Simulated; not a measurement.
# Charge state +1 of V_C in K2PdC2 (P-3m1)

Wanted: the geometry of V_C at charge +1 in K2PdC2 (P-3m1), and the states that it brings. We take a cell of 60 host atoms with 1 C taken out.

Main program and level: unnamed code; plane-wave PAW DFT, PBEsol; relaxation and single points of a defect supercell at fixed charge in a uniform background.

**1. Set-up**

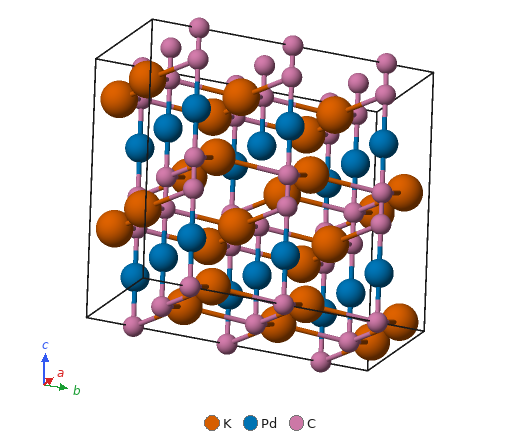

Start, viewed from a free direction; potassium orange, palladium blue, carbon pink. Some periodic images of atoms are drawn too.

The cell holds 59 atoms: 24 K, 12 Pd and 23 C. Its edges and angles: a = 10.174 Å, b = 15.261 Å, c = 10.454 Å, α = 90.0°, β = 90.0°, γ = 120.0°. It derives from K2PdC2 (space group P-3m1). Nearest the centre at fractional (0.500, 0.667, 0.311): C54 at 1.27 Å, Pd57 at 1.98 Å, K21 at 2.98 Å, K11 at 2.98 Å, K51 at 2.98 Å, Pd53 at 3.25 Å, K42 at 3.44 Å, K52 at 3.44 Å. The cell carries charge +1.

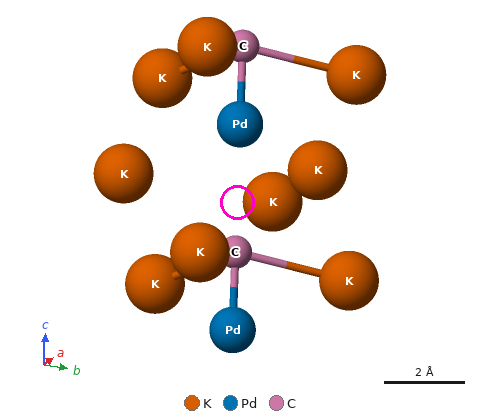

The atoms within 5 Å of the centre. A ring marks the centre wherever it is empty. Bonds to atoms that aren't drawn are left out.

Structure file:

```xyz
59
Lattice="10.1739 0.0000 0.0000 -7.6304 13.2163 0.0000 0.0000 0.0000 10.4545" Properties=species:S:1:pos:R:3 pbc="T T T"
K     2.5435    1.4685    3.7628
K     0.0000    2.9369    1.4645
Pd    0.0000    0.0000    0.0000
C     0.0000    0.0000    3.2486
C     0.0000    0.0000    1.9786
K     2.5435    1.4685    8.9900
K     0.0000    2.9369    6.6917
Pd    0.0000    0.0000    5.2272
C     0.0000    0.0000    8.4759
C     0.0000    0.0000    7.2059
K     0.0000    5.8739    3.7628
K    -2.5435    7.3424    1.4645
Pd   -2.5435    4.4054    0.0000
C    -2.5435    4.4054    3.2486
C    -2.5435    4.4054    1.9786
K     0.0000    5.8739    8.9900
K    -2.5435    7.3424    6.6917
Pd   -2.5435    4.4054    5.2272
C    -2.5435    4.4054    8.4759
C    -2.5435    4.4054    7.2059
K    -2.5435   10.2793    3.7628
K    -5.0869   11.7478    1.4645
Pd   -5.0869    8.8108    0.0000
C    -5.0869    8.8108    3.2486
C    -5.0869    8.8108    1.9786
K    -2.5435   10.2793    8.9900
K    -5.0869   11.7478    6.6917
Pd   -5.0869    8.8108    5.2272
C    -5.0869    8.8108    8.4759
C    -5.0869    8.8108    7.2059
K     7.6304    1.4685    3.7628
K     5.0869    2.9369    1.4645
Pd    5.0869    0.0000    0.0000
C     5.0869    0.0000    3.2486
C     5.0869    0.0000    1.9786
K     7.6304    1.4685    8.9900
K     5.0869    2.9369    6.6917
Pd    5.0869    0.0000    5.2272
C     5.0869    0.0000    8.4759
C     5.0869    0.0000    7.2059
K     5.0869    5.8739    3.7628
K     2.5435    7.3424    1.4645
Pd    2.5435    4.4054    0.0000
C     2.5435    4.4054    3.2486
C     2.5435    4.4054    1.9786
K     5.0869    5.8739    8.9900
K     2.5435    7.3424    6.6917
Pd    2.5435    4.4054    5.2272
C     2.5435    4.4054    8.4759
C     2.5435    4.4054    7.2059
K     2.5435   10.2793    3.7628
K     0.0000   11.7478    1.4645
Pd    0.0000    8.8108    0.0000
C     0.0000    8.8108    1.9786
K     2.5435   10.2793    8.9900
K     0.0000   11.7478    6.6917
Pd    0.0000    8.8108    5.2272
C     0.0000    8.8108    8.4759
C     0.0000    8.8108    7.2059
```

The host's dielectric constants go in as inputs: (3.61, 3.61, 9.37) for the electrons alone, (6.18, 6.18, 20.91) with the ions, computed on the host (DFPT, PBEsol).

The cell's shortest repeat is 10.2 Å.

Spin is on, and the cell's moment is fixed at 1 μB.

**2. Relaxing the atoms, PBEsol**

The atoms start from small random displacements. Forces are taken at one point at (¼, ¼, ¼). The cell holds 1 electron fewer than the neutral one, with a uniform background that keeps it neutral on the whole. The electron count is odd, so at least one spin is unpaired; this run locks the moment at 1 μB.

qp1_M1.relax/input.yaml reads:

```yaml
crystal:
  lattice:
    - [5.08693796, -3.0e-08, 0.0]
    - [-2.54346896, 4.40541752, 0.0]
    - [0.0, 0.0, 5.22724603]
  atoms:
    - { symbol: K, position: [0.66666667, 0.33333333, 0.71983697] }
    - { symbol: K, position: [0.33333333, 0.66666667, 0.28016303] }
    - { symbol: Pd, position: [0.0, 0.0, 0.0] }
    - { symbol: C, position: [0.0, 0.0, 0.62147987] }
    - { symbol: C, position: [0.0, 0.0, 0.37852013] }
  supercell: [2, 3, 2]
  defects: [{ vacancy: 53 }]
total_charge: 1
basis:
  ecutwfc: 420
  xc_grid: 2
hamiltonian:
  xc: pbesol
kpoints:
  mp_grid: { grid: [1, 1, 1], shift: [0.25, 0.25, 0.25] }
magnetization:
  spin_polarized: true
  initial_magnetization: 1
  spin_locking: { lock_magnetization: hard }
scf:
  occupations: { method: fixed }
  max_iter: 100
output:
  forces: true
  charged_corrections: { epsilon: [3.61, 3.61, 9.37], static_epsilon: [6.18, 6.18, 20.91] }
relax:
  f_tol: 0.02
  max_steps: 80
  random_displacement: { seed: 363 }
checkpoint:
  write: "../qp1_M1.relax.run"
  compress: false
  write_wavefunctions: true
  write_every: 100000
```

The run is started by

```console
$ dft run input.yaml --threads 4 --pin off --max-ram 6594MiB --backend cpu --events-out ev --progress --plain --runs-dir out
```

Numbers of over 12 decimals in the logs are rounded to 6 here.

The log of the run:

```text
[... repeated set-up lines and file paths are left out, and long positions are rounded to six places ...]
Engine: dft, aarch64-unknown-linux-gnu
Pseudopotentials: kind: paw
Pseudopotential: K, paw, valence charge 9, recommended cutoff 420 eV (normal), K.paw
Pseudopotential: Pd, paw, valence charge 18, recommended cutoff 420 eV (normal), Pd.paw
Pseudopotential: C, paw, valence charge 4, recommended cutoff 420 eV (normal), C.paw
Functional definition: PBEsol
  exchange = pbesol_x
  correlation = pbesol_c
Crystal: 59 atoms, lattice volume = 1405.716 Å³
Basis set: ecut = 420 eV, 27449 PW (Γ), exchange–correlation on 144×216×144 points (8 copies of the dense FFT grid, shifted against one another)
Bands: 321, of which v1, the nominal top of the filled ones, is band 262 counted from 1 (261 counted from 0)
Symmetry: 1 space group operations
k-points: 1
Non-local potential: K, projectors of the file, l = 0: 3, l = 1: 2, l = 2: 2
Non-local potential: Pd, projectors of the file, l = 0: 2, l = 1: 2, l = 2: 2, l = 3: 1
Non-local potential: C, projectors of the file, l = 0: 2, l = 1: 2, l = 2: 1
PAW form: soft (Blöchl's): semilocal exchange-correlation on the pseudo side does not see the compensation charge
PAW frozen core: K, regenerated for the run's functional, and the local potential with it (the file was generated under x = pbe(κ = 0.804, μ = 0.219515), c = pbe(β = 0.066725))
PAW frozen core: Pd, regenerated for the run's functional, and the local potential with it (the file was generated under x = pbe(κ = 0.804, μ = 0.219515), c = pbe(β = 0.066725))
PAW frozen core: C, regenerated for the run's functional, and the local potential with it (the file was generated under x = pbe(κ = 0.804, μ = 0.219515), c = pbe(β = 0.066725))
PAW one-centre angular grid: K, 110 points (default); XC on 64 Gauss nodes
PAW one-centre angular grid: Pd, 590 points (default); XC on 64 Gauss nodes
PAW one-centre angular grid: C, 110 points (default); XC on 64 Gauss nodes
Initial density: superposition of atomic densities (chi_scale 0.1, normalization cell, long waves kept (reshape's long-wave potential 0.11 eV rms))
Starting moments: Σ|m| = 1 μB on 59 of 59 sites
Initial wavefunctions: pseudopotential atomic-orbital guess
Functional: x = pbesol(κ = 0.804, μ = 0.123457), c = pbesol(β = 0.046)
SCF iter   1: F=—  HF=-125097.770858 eV  |F-HF|=—  |Δ(HF+E_count)|=         —  Δρ=1.34e-1 (↑1.34e-1 ↓1.34e-1)  dr2=1.88e3  dr2_m=1.98e-2  M=1.000 μB ∫|m|=1.014 μB  β_m=0.30  ethr=3.10e-3  ⟨swp⟩=5.0  Hψ=1954  notcnv=0  defer=110
preconditioner: auto → Resta (q_TF=auto, 2.314 Å⁻¹)  ε∞=3.8  [insulator: Δε(μ)=0.029 eV  Ē_g=11.514 eV  n_scr=300 (ndim 8)  ℏωp=19.3 eV  f_vac=0.001  ε∞_Penn≈3.8]
spin=Collinear: Resta preconditioning applied to the charge; magnetization (m = ρ↑ − ρ↓) channel mixes plain (no charge-response kernel on spin).
SCF iter   2: F=—  HF=-124972.477323 eV  |F-HF|=—  |Δ(HF+E_count)|=    1.25e2  Δρ=5.35e-2 (↑5.23e-2 ↓5.35e-2)  dr2=1.77e2  dr2_m=5.33e-2  M=1.000 μB ∫|m|=1.010 μB  β_m=0.27  ethr=3.10e-3  ⟨swp⟩=4.0  Hψ=1547  notcnv=0  defer=113
SCF iter   3: F=—  HF=-124941.217202 eV  |F-HF|=—  |Δ(HF+E_count)|=    3.13e1  Δρ=2.61e-2 (↑2.54e-2 ↓2.61e-2)  dr2=3.90e1  dr2_m=1.09e-1  M=1.000 μB ∫|m|=1.030 μB  β_m=0.56  ethr=3.10e-3  ⟨swp⟩=3.0  Hψ=1238  notcnv=0  defer=113
SCF iter   4: F=—  HF=-124934.850605 eV  |F-HF|=—  |Δ(HF+E_count)|=    6.37e0  Δρ=1.07e-2 (↑9.92e-3 ↓1.07e-2)  dr2=7.61e0  dr2_m=2.30e-2  M=1.000 μB ∫|m|=1.098 μB  β_m=0.55  ethr=3.10e-3  ⟨swp⟩=3.5  Hψ=1231  notcnv=0  defer=111
SCF iter   5: F=—  HF=-124934.382318 eV  |F-HF|=—  |Δ(HF+E_count)|=   4.68e-1  Δρ=8.36e-3 (↑8.36e-3 ↓7.61e-3)  dr2=5.64e0  dr2_m=7.57e-2  M=1.000 μB ∫|m|=1.821 μB  β_m=0.50  ethr=1.46e-3  ⟨swp⟩=3.0  Hψ=1270  notcnv=0  defer=114
SCF iter   6: F=—  HF=-124933.891305 eV  |F-HF|=—  |Δ(HF+E_count)|=   4.91e-1  Δρ=2.78e-3 (↑2.78e-3 ↓2.39e-3)  dr2=6.83e-1  dr2_m=1.34e-2  M=1.000 μB ∫|m|=1.193 μB  β_m=0.46  ethr=1.08e-3  ⟨swp⟩=2.5  Hψ=921  notcnv=0  defer=113
SCF iter   7: F=—  HF=-124933.898599 eV  |F-HF|=—  |Δ(HF+E_count)|=   7.29e-3  Δρ=6.45e-3 (↑6.45e-3 ↓1.61e-3)  dr2=2.11e0  dr2_m=1.23e-1  M=1.000 μB ∫|m|=2.595 μB  β_m=0.38  ethr=1.31e-4  ⟨swp⟩=3.0  Hψ=756  notcnv=0  defer=115  recentre
SCF iter   8: F=—  HF=-124933.910125 eV  |F-HF|=—  |Δ(HF+E_count)|=   1.15e-2  Δρ=2.48e-3 (↑2.48e-3 ↓1.02e-3)  dr2=3.19e-1  dr2_m=1.57e-2  M=1.000 μB ∫|m|=1.326 μB  β_m=0.39  ethr=1.31e-4  ⟨swp⟩=2.5  Hψ=906  notcnv=0  defer=115
SCF iter   9: F=—  HF=-124933.925899 eV  |F-HF|=—  |Δ(HF+E_count)|=   1.58e-2  Δρ=2.26e-3 (↑2.26e-3 ↓4.51e-4)  dr2=2.04e-1  dr2_m=1.62e-2  M=1.000 μB ∫|m|=1.416 μB  β_m=0.53  ethr=6.10e-5  ⟨swp⟩=2.0  Hψ=748  notcnv=0  defer=115
SCF iter  10: F=—  HF=-124933.926264 eV  |F-HF|=—  |Δ(HF+E_count)|=   3.65e-4  Δρ=1.99e-3 (↑1.99e-3 ↓3.58e-4)  dr2=1.02e-1  dr2_m=1.27e-2  M=1.000 μB ∫|m|=1.554 μB  β_m=0.76  ethr=3.90e-5  ⟨swp⟩=3.0  Hψ=650  notcnv=0  defer=115
SCF iter  11: F=—  HF=-124933.936425 eV  |F-HF|=—  |Δ(HF+E_count)|=   1.02e-2  Δρ=2.39e-3 (↑2.39e-3 ↓5.95e-4)  dr2=2.32e-1  dr2_m=1.39e-2  M=1.000 μB ∫|m|=1.835 μB  β_m=0.68  ethr=1.95e-5  ⟨swp⟩=4.0  Hψ=1056  notcnv=0  defer=115
SCF iter  12: F=—  HF=-124933.932909 eV  |F-HF|=—  |Δ(HF+E_count)|=   3.52e-3  Δρ=6.51e-3 (↑6.51e-3 ↓4.53e-4)  dr2=1.76e0  dr2_m=1.28e-1  M=1.000 μB ∫|m|=2.557 μB  β_m=0.44  ethr=1.95e-5  ⟨swp⟩=2.5  Hψ=1196  notcnv=0  defer=115  recentre
SCF iter  13: F=—  HF=-124933.925295 eV  |F-HF|=—  |Δ(HF+E_count)|=   7.61e-3  Δρ=1.12e-3 (↑1.12e-3 ↓2.18e-4)  dr2=2.50e-2  dr2_m=4.20e-3  M=1.000 μB ∫|m|=1.580 μB  β_m=0.27  ethr=1.95e-5  ⟨swp⟩=3.0  Hψ=725  notcnv=0  defer=115
SCF iter  14: F=—  HF=-124933.926573 eV  |F-HF|=—  |Δ(HF+E_count)|=   1.28e-3  Δρ=8.34e-4 (↑8.34e-4 ↓1.51e-4)  dr2=1.55e-2  dr2_m=2.23e-3  M=1.000 μB ∫|m|=1.640 μB  β_m=0.44  ethr=4.77e-6  ⟨swp⟩=3.0  Hψ=911  notcnv=0  defer=115
SCF iter  15: F=—  HF=-124933.927332 eV  |F-HF|=—  |Δ(HF+E_count)|=   7.60e-4  Δρ=8.12e-4 (↑8.12e-4 ↓1.16e-4)  dr2=1.74e-2  dr2_m=2.15e-3  M=1.000 μB ∫|m|=1.576 μB  β_m=0.51  ethr=2.96e-6  ⟨swp⟩=2.5  Hψ=897  notcnv=0  defer=115
SCF iter  16: F=—  HF=-124933.928167 eV  |F-HF|=—  |Δ(HF+E_count)|=   8.35e-4  Δρ=5.18e-4 (↑5.18e-4 ↓1.39e-4)  dr2=1.07e-2  dr2_m=7.53e-4  M=1.000 μB ∫|m|=1.595 μB  β_m=0.47  ethr=2.96e-6  ⟨swp⟩=2.5  Hψ=1052  notcnv=0  defer=115
SCF iter  17: F=—  HF=-124933.927377 eV  |F-HF|=—  |Δ(HF+E_count)|=   7.90e-4  Δρ=6.56e-4 (↑6.56e-4 ↓8.85e-5)  dr2=1.32e-2  dr2_m=1.41e-3  M=1.000 μB ∫|m|=1.569 μB  β_m=0.39  ethr=2.05e-6  ⟨swp⟩=2.5  Hψ=896  notcnv=0  defer=114
[...]
SCF iter   6: F=—  HF=-124936.215901 eV  |F-HF|=—  |Δ(HF+E_count)|=   1.07e-3  Δρ=6.47e-5 (↑6.47e-5 ↓2.05e-5)  dr2=7.69e-5  dr2_m=1.29e-5  M=1.000 μB ∫|m|=1.238 μB  β_m=0.82  ethr=1.30e-8  ⟨swp⟩=2.5  Hψ=1055  notcnv=0  defer=106
SCF iter   7: F=—  HF=-124936.215917 eV  |F-HF|=—  |Δ(HF+E_count)|=   1.58e-5  Δρ=5.39e-5 (↑5.39e-5 ↓2.77e-5)  dr2=9.42e-5  dr2_m=7.17e-6  M=1.000 μB ∫|m|=1.240 μB  β_m=0.50  ethr=1.30e-8  ⟨swp⟩=2.5  Hψ=1060  notcnv=0  defer=106
SCF iter   8: F=—  HF=-124936.215920 eV  |F-HF|=—  |Δ(HF+E_count)|=   2.61e-6  Δρ=3.70e-5 (↑3.70e-5 ↓1.50e-5)  dr2=2.65e-5  dr2_m=4.10e-6  M=1.000 μB ∫|m|=1.239 μB  β_m=0.57  ethr=1.30e-8  ⟨swp⟩=2.0  Hψ=1060  notcnv=0  defer=106
SCF iter   9: F=—  HF=-124936.215926 eV  |F-HF|=—  |Δ(HF+E_count)|=   6.01e-6  Δρ=2.07e-5 (↑2.07e-5 ↓1.12e-5)  dr2=1.14e-5  dr2_m=1.34e-6  M=1.000 μB ∫|m|=1.238 μB  β_m=0.66  ethr=5.06e-9  ⟨swp⟩=3.0  Hψ=1219  notcnv=0  defer=108
SCF iter  10: F=—  HF=-124936.215928 eV  |F-HF|=—  |Δ(HF+E_count)|=   2.07e-6  Δρ=1.09e-5 (↑1.09e-5 ↓6.91e-6)  dr2=4.96e-6  dr2_m=2.78e-7  M=1.000 μB ∫|m|=1.238 μB  β_m=0.69  ethr=2.18e-9  ⟨swp⟩=2.5  Hψ=1105  notcnv=0  defer=108
SCF iter  11: F=—  HF=-124936.215928 eV  |F-HF|=—  |Δ(HF+E_count)|=   3.60e-7  Δρ=6.52e-6 (↑6.52e-6 ↓5.45e-6)  dr2=2.68e-6  dr2_m=7.75e-8  M=1.000 μB ∫|m|=1.238 μB  β_m=0.67  ethr=9.48e-10  ⟨swp⟩=2.0  Hψ=1059  notcnv=0  defer=108
SCF iter  12: F=—  HF=-124936.215928 eV  |F-HF|=—  |Δ(HF+E_count)|=   8.21e-8  Δρ=2.87e-6 (↑2.87e-6 ↓2.07e-6)  dr2=5.51e-7  dr2_m=1.70e-8  M=1.000 μB ∫|m|=1.238 μB  β_m=0.66  ethr=5.12e-10  ⟨swp⟩=2.0  Hψ=987  notcnv=0  defer=109
SCF iter  13: F=—  HF=-124936.215928 eV  |F-HF|=—  |Δ(HF+E_count)|=   4.30e-8  Δρ=1.72e-6 (↑1.32e-6 ↓1.72e-6)  dr2=1.72e-7  dr2_m=4.10e-9  M=1.000 μB ∫|m|=1.238 μB  β_m=0.62  ethr=1.05e-10  ⟨swp⟩=2.0  Hψ=915  notcnv=0  defer=109
iter 14 did not close the SCF: its close was put off for a magnetic moment that had not settled (scf_convergence_deferred on its scf_iter line)
SCF iter  14: F=-124936.215928 eV  HF=-124936.215928 eV  |F-HF|=1.29e-8  |Δ(HF+E_count)|=   1.58e-8  Δρ=7.41e-7 (↑7.41e-7 ↓6.56e-7)  dr2=2.11e-8  dr2_m=2.69e-9  M=1.000 μB ∫|m|=1.238 μB  β_m=0.75  ethr=1.91e-11  ⟨swp⟩=4.0  Hψ=1753  notcnv=0
iter 15 did not close the SCF: its close was put off for a magnetic moment that had not settled (scf_convergence_deferred on its scf_iter line)
SCF iter  15: F=-124936.215928 eV  HF=-124936.215928 eV  |F-HF|=7.28e-11  |Δ(HF+E_count)|=   1.78e-8  Δρ=4.19e-7 (↑3.87e-7 ↓4.19e-7)  dr2=9.53e-9  dr2_m=7.35e-10  M=1.000 μB ∫|m|=1.238 μB  β_m=0.84  ethr=4.04e-12  ⟨swp⟩=1.0  Hψ=1706  notcnv=0
SCF iter  16: F=-124936.215928 eV  HF=-124936.215928 eV  |F-HF|=4.54e-9  |Δ(HF+E_count)|=   6.71e-9  Δρ=3.05e-7 (↑3.05e-7 ↓2.51e-7)  dr2=6.01e-9  dr2_m=1.45e-10  M=1.000 μB ∫|m|=1.238 μB  ethr=1.82e-12  ⟨swp⟩=1.0  Hψ=1709  notcnv=0
SCF 7 converged in 16 iterations: F = -124936.215928 eV  dr2 = 6.01e-9
relax step   7: F+E_penalty+E_count = -124936.21592819 eV  Δ(F+E_penalty+E_count) = -8.665e-4 eV  max|allowed force component| = 1.666e-2 eV/Å  Δτ_max = 0.0156 Å  (16 SCF iters, accepted)
NSCF: frozen V_eff on 1 k-points
the band table was solved once a step of the walk had ended and its energy, with any forces and stress, was formed, with the checks that follow a solve (2730 applications of the Hamiltonian). They found nothing against the state; [...]
SCF converged after 16 iterations
Stability checked in part: among states of this total moment the steps that led to this state did not find it unstable. No probe was made; neither looks for a lower state of another moment (fixed_total_moment; see scf.lower_state_search)
Magnetization: 1.0000 μB (262.0000 up, 261.0000 down)
Absolute magnetization: 1.2365 μB (∫|ρ↑−ρ↓|, with the PAW one-centre terms)
Spin contamination: 0.0332 ħ² per cell (⟨S²⟩ above its minimum at these occupations)
Per-site moments (μB) at R_I (Å): [(-2.966772939459804e-6, 1.234052), (7.129982110457062e-5, 1.227341), (-0.00338799, 0.815455), [... 56 left out ...]
Free energy (F): -124936.215928 eV
Harris-Foulkes:  -124936.215928 eV  (|F-HF|=4.54e-9)
Internal energy: -124936.215928 eV  (E = F + TS)
E sigma→0 (E₀):  -124936.215928 eV
Fermi energy:    4.870106 (↑ 4.870106, ↓ 4.786895) eV
--- Per-component energies (eV) ---
  E_band       = -7028.332208
  E_kinetic    = 14251.554228
  E_local      = -58464.470904  (includes V_loc(G=0)·N_el)
  E_nonlocal   = 3584.473240
  E_hartree    = 23100.056463
  E_xc         = -6281.206563
  E_vxc        = -7783.401151  (∫ρ·V_xc dr)
  E_paw        = -64688.399693  (= ΣΔE_a)
  E_vpaw       = -4816.601944  (= ΣTr[D̂ρ^β])
  E_aug_tail   = 0.002533  (compensation charges beyond the density's cutoff)
  E_ewald      = -36444.930077
  E_core_change = 6.704845  (= ΣΔE_core)
  E_smearing   = -0.000000  (= −TS)
  E_closure    = -0.000000  (closes the sum)
  E_deformation_potential = 11.843159  (in the stress; not in F)
  Σ components = -124936.215928   (vs F -124936.215928, Δ=0.00e0)
--- Forces (eV/Å), atoms counted from 1 ---
  atom   1  K     -0.00053990    -0.00087844     0.00125439
  atom   2  K     -0.00180764     0.00017252    -0.00000438
  [... 8 atoms left out ...]
  atom  11  K     -0.00509702    -0.00254973    -0.00079706
  atom  12  K     -0.00069510    -0.00588321    -0.00162449
  [... 8 atoms left out ...]
  atom  21  K     -0.00104283    -0.00024541     0.00200969
  [... 20 atoms left out ...]
  atom  42  K      0.00155398    -0.00115641    -0.00048435
  [... 8 atoms left out ...]
  atom  51  K      0.00015021     0.00377214    -0.00015853
  atom  52  K      0.00395685     0.00493961     0.00060591
  atom  53  Pd    -0.00279016     0.00033834    -0.00128400
  atom  54  C      0.00285637    -0.00346039     0.00552044
  [... 2 atoms left out ...]
  atom  57  Pd    -0.00018457     0.00137617     0.00660846
  [... 1 atom left out ...]
  atom  59  C      0.00043962    -0.00088464    -0.01665873
  max |Σ_I F_I| component: 9.35e-6 eV/Å
--- Charged-cell corrections in eV (Makov–Payne, q = +1.000 e, ε = [6.180, 6.180, 20.910]) ---
  F (periodic)     = -124936.215928  (uncorrected; the corrections below are reported, never added to it)
  E_corr1          = +0.154088  (monopole, q²α_M/2ε̄L, of the cell on which ε is isotropic)
  F Makov-Payne    = -124936.061840  (F + E_corr1; no measured alignment; for a localised charge, not one spread in a band: unchecked)
  no potential alignment in this run, which stands beside a crystal: run the host's input off dft write-host-input, and read the two finished runs by dft place-levels (neither reads a slab, a wire or a sheet, whose cell leaves a vacuum)
--- Band table (eV) ---
  k-point 0 ↑: bands = ["-79.5145", "-78.3450", "-78.0884", "-78.0779", [... 313 left out ...] "10.7384", "10.7844", "10.8036", "10.8307"]
  k-point 0 ↓: bands = ["-79.4174", "-78.3391", "-78.0850", "-78.0765", [... 313 left out ...] "10.7504", "10.7942", "10.8162", "10.8374"]
--- Relaxed structure (7 steps of the walk, 6 accepted, 0 SCFs on fresh bases) ---
  F+E_penalty+E_count = -124936.21592819 eV   max|allowed force component| = 1.666e-2 eV/Å
  atoms:
    - { symbol: K, position: [0.333169, 0.110848, 0.358084] }
    - { symbol: K, position: [0.165925, 0.220776, 0.139227] }
    [... 8 atoms left out ...]
    - { symbol: K, position: [0.333155, 0.443333, 0.359846] }
    - { symbol: K, position: [0.153679, 0.551964, 0.139383] }
    [... 8 atoms left out ...]
    - { symbol: K, position: [0.331636, 0.777210, 0.355488] }
    [... 20 atoms left out ...]
    - { symbol: K, position: [0.674938, 0.551464, 0.138567] }
    [... 8 atoms left out ...]
    - { symbol: K, position: [0.833752, 0.776606, 0.354459] }
    - { symbol: K, position: [0.673803, 0.898243, 0.138154] }
    - { symbol: Pd, position: [0.501490, 0.667900, 0.018034] }
    - { symbol: C, position: [0.501366, 0.667853, 0.198495] }
    [... 2 atoms left out ...]
    - { symbol: Pd, position: [0.500660, 0.667101, 0.501614] }
    [... 1 atom left out ...]
    - { symbol: C, position: [0.500673, 0.667082, 0.690561] }
```

The job ended after 8.7 min (4 threads of Arm Neoverse V2, shared host; peak memory 4.6 GiB).

[end of part 1 of 2]

[Logs are printed without paths, hosts, clocks, repeated set-up lines and the standing remarks that a program may print on its own settings, such as how far it seeks lower states.]

[Hosts, paths, dates, database ids (printed as entryN), source tags and the programs' standing remarks are cut or masked in the printed files.]

[A defect's name tells the site on which it was built; relaxed atoms can leave that site.]

[For some hosts the program warned that the k-mesh of the response run may be too coarse for force constants and the static dielectric constant; such warnings are not shown here.]
